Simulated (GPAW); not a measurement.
# MnB: which magnetic order is lowest, part 2 of 2

Wanted: the moments of MnB and the energy of each order that was tried.

GPAW 26.7.0; PBE; plane waves with GPAW's PAW setups, scalar-relativistic.

So far, largest spin moment in the augmentation sphere (μB): step 2 (run 1 (ferro ++++)) 1.96; step 3 (start 2: antiferro +--+) 1.36.

## Step 4: Order 3, typed as antiferro +-+-

An opposed order shows whether the pairs that it reverses prefer unlike signs.

order3.py

```python
import json
import numpy as np
from ase import Atoms
from ase.parallel import paropen, parprint
from gpaw import GPAW

atoms = Atoms(['Mn', 'Mn', 'Mn', 'Mn', 'B', 'B', 'B', 'B'],
    cell=[[5.563182, 0.0, 0.0],
         [0.0, 2.97685, 0.0],
         [0.0, 0.0, 4.147243]],
    scaled_positions=[[0.17588, 0.25, 0.12083],
         [0.32412, 0.75, 0.62083],
         [0.67588, 0.25, 0.37917],
         [0.82412, 0.75, 0.87917],
         [0.0341, 0.25, 0.6128],
         [0.4659, 0.75, 0.1128],
         [0.5341, 0.25, 0.8872],
         [0.9659, 0.75, 0.3872]],
    pbc=True,
    magmoms=[3.5, -3.5, 3.5, -3.5, 0.0, 0.0, 0.0, 0.0])
atoms.calc = GPAW(mode={'name': 'pw', 'ecut': 700},
    xc='PBE',
    kpts={'size': (6, 10, 8), 'gamma': True},
    occupations={'name': 'fermi-dirac', 'width': 0.05},
    convergence={'density': 1e-05, 'energy': 1e-05},
    maxiter=200,
    symmetry={'tolerance': 1e-4},
    txt='order3.txt')
e = atoms.get_potential_energy(force_consistent=True)
res = {'free_energy': e, 'energy_sigma0': atoms.get_potential_energy(), 'fermi_energy': atoms.calc.get_fermi_level()}
res['moments'] = atoms.get_magnetic_moments().tolist()
res['total'] = atoms.get_magnetic_moment()
parprint('site moments (muB):', np.round(res['moments'], 3))
parprint(f"total moment: {res['total']:.3f} muB")
parprint(f'free energy: {e:.6f} eV')
atoms.calc.write('order3.gpw')
with paropen('results.json', 'w') as f:
    json.dump(res, f)
```

Launch:

```bash
> OMP_NUM_THREADS=1 mpirun -n 4 gpaw python order3.py > order3.log
```

Numbers of over 12 decimals in the logs are rounded to 6 here.

Log:

```text
site moments (muB): [ 1.594 -1.594  1.594 -1.594  0.004 -0.004  0.004 -0.004]
total moment: -0.000 muB
free energy: -68.774620 eV

--- order3.txt ---
Input parameters:
  mode=PW(ecut=700),
  convergence={'density': 1e-05, 'energy': 1e-05},
  kpts=MonkhorstPack(size=(6, 10, 8), gamma=True),
  maxiter=200,
  occupations=Occupations(name='fermi-dirac', width=0.05),
  symmetry=Symmetry(tolerance=0.0001),
[...]
|         32 |         9.848 |     1.000 |         9.848 |     1.000 |
[...]
|         42 |        14.051 |     0.000 |        14.051 |     0.000 |
|         43 |        14.441 |     0.000 |        14.441 |     0.000 |
|         44 |        14.702 |     0.000 |        14.702 |     0.000 |
|        ... |               |           |               |           |
|         47 |        16.669 |     0.000 |        16.669 |     0.000 |

No gap
No difference between direct/indirect transitions

[key lines of the parts left out:]
Free energy:     -68.774620
Converged in 21 steps
dipole moment: (0.000010, 0.000001, -0.000004)  # |e|*Ang
Fermi level: 10.858
```

Spin moment in the augmentation sphere by atom:

```tsv
atom	spin moment in the augmentation sphere (μB)
Mn1	1.59
Mn2	-1.59
Mn3	1.59
Mn4	-1.59
B5	0.00
B6	0.00
B7	0.00
B8	0.00
```

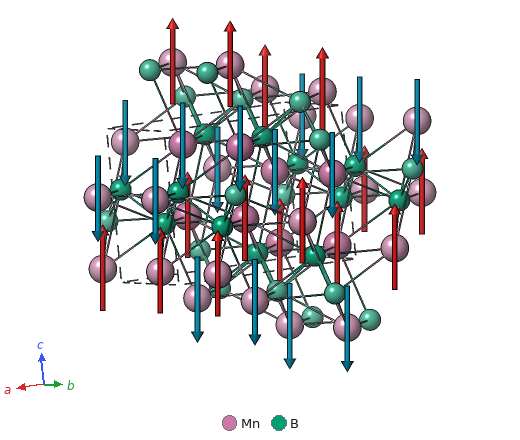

Spin moment in the augmentation sphere as arrows, the longest 1.59 μB. Up and down stand for the sign. Arrows give size and sign along the axis of quantisation, drawn up and down the page. The two directions have two colours. 1×2×1 cells are drawn. Some periodic images of atoms are drawn too.

Read from the output:

```yaml
magnetization: 0 μB
final_state: antiferromagnetic
```

It lies 175 meV a seeded atom over the first start, and its largest moment is 1.59 μB against 1.96 μB.

## Step 5: Order 4, typed as no spin polarisation

A run without seeds gives the energy of the state without moments.

nospin.py is the script of step 4 with these lines changed:

```diff
@@ -18,4 +18,3 @@
          [0.9659, 0.75, 0.3872]],
-    pbc=True,
-    magmoms=[3.5, -3.5, 3.5, -3.5, 0.0, 0.0, 0.0, 0.0])
+    pbc=True)
 atoms.calc = GPAW(mode={'name': 'pw', 'ecut': 700},
@@ -27,11 +26,7 @@
     symmetry={'tolerance': 1e-4},
-    txt='order3.txt')
+    txt='nospin.txt')
 e = atoms.get_potential_energy(force_consistent=True)
 res = {'free_energy': e, 'energy_sigma0': atoms.get_potential_energy(), 'fermi_energy': atoms.calc.get_fermi_level()}
-res['moments'] = atoms.get_magnetic_moments().tolist()
-res['total'] = atoms.get_magnetic_moment()
-parprint('site moments (muB):', np.round(res['moments'], 3))
-parprint(f"total moment: {res['total']:.3f} muB")
 parprint(f'free energy: {e:.6f} eV')
-atoms.calc.write('order3.gpw')
+atoms.calc.write('nospin.gpw')
 with paropen('results.json', 'w') as f:
```

Launch:

```bash
> OMP_NUM_THREADS=1 mpirun -n 4 gpaw python nospin.py > nospin.log
```

Log:

```text
free energy: -68.529694 eV

--- nospin.txt ---
Input parameters:
  mode=PW(ecut=700),
  convergence={'density': 1e-05, 'energy': 1e-05},
  kpts=MonkhorstPack(size=(6, 10, 8), gamma=True),
  maxiter=200,
  occupations=Occupations(name='fermi-dirac', width=0.05),
  symmetry=Symmetry(tolerance=0.0001),
  xc=XC(name='PBE')

Diagonalizing LCAO Hamiltonian
Converting LCAO to pw mode
   .-------------.
  /|          Mn |
[...]
|        ... |               |           |
|         30 |         9.312 |     2.000 |
|         31 |         9.685 |     2.000 |
|         32 |         9.915 |     2.000 |
|         33 |         9.968 |     2.000 |
[...]
|         43 |        14.276 |     0.000 |
|         44 |        14.546 |     0.000 |
|         45 |        14.924 |     0.000 |
|        ... |               |           |
|         47 |        16.589 |     0.000 |

No gap
No difference between direct/indirect transitions

[key lines of the parts left out:]
Free energy:     -68.529694
Converged in 12 steps
dipole moment: (-0.000000, -0.000000, -0.000000)  # |e|*Ang
Fermi level: 10.887
```

Read from the output:

- final state: non-magnetic (no spin polarisation)

It lies 236 meV a seeded atom over the first start.

## Step 6: Energies of the orders

These are free energies at a smearing of 0.05 eV, so its entropy term is in the differences. They are divided by the number of seeded atoms, so that cells of unlike size compare.

Orders:

```tsv
start	final state	typed order kept	energy over the lowest (meV a seeded atom)	largest site moment (μB)	net moment (μB a primitive cell)	mesh matched
ferro ++++	ferromagnetic	yes	0	1.956	7.555	yes
antiferro +--+	antiferromagnetic	yes	167.6	1.364	0.001803	yes
antiferro +-+-	antiferromagnetic	yes	174.7	1.594	0	yes
no spin polarisation	non-magnetic	-	235.9	0	0	yes
```

## Step 7: Outcome

```
lowest state found                 : ferromagnetic (typed ferro ++++)
largest site moment                : 1.96 μB
next state                         : antiferromagnetic, 168 meV a seeded atom higher
energy gained by spin polarisation : 236 meV a seeded atom
```

In words: The lowest state found is ferromagnetic, reached from the start ferro ++++, with moments up to 1.96 μB. The next state costs 168 meV a seeded atom. Only 4 starts are shown; other collinear patterns, canted and longer-period orders are not.

[Logs and program files are shortened in this print: banners, set-up blocks, solver, clock and traceback lines can be left out without a mark of their own.]

[Logs are printed without paths, hosts, clocks, repeated set-up lines and the standing remarks that a program may print on its own settings, such as how far it seeks lower states.]

[Hosts, paths, dates, database ids (printed as entryN), source tags and the programs' standing remarks are cut or masked in the printed files.]

[Where a cell is said to come from a database of computed structures, the database is the Materials Project.]
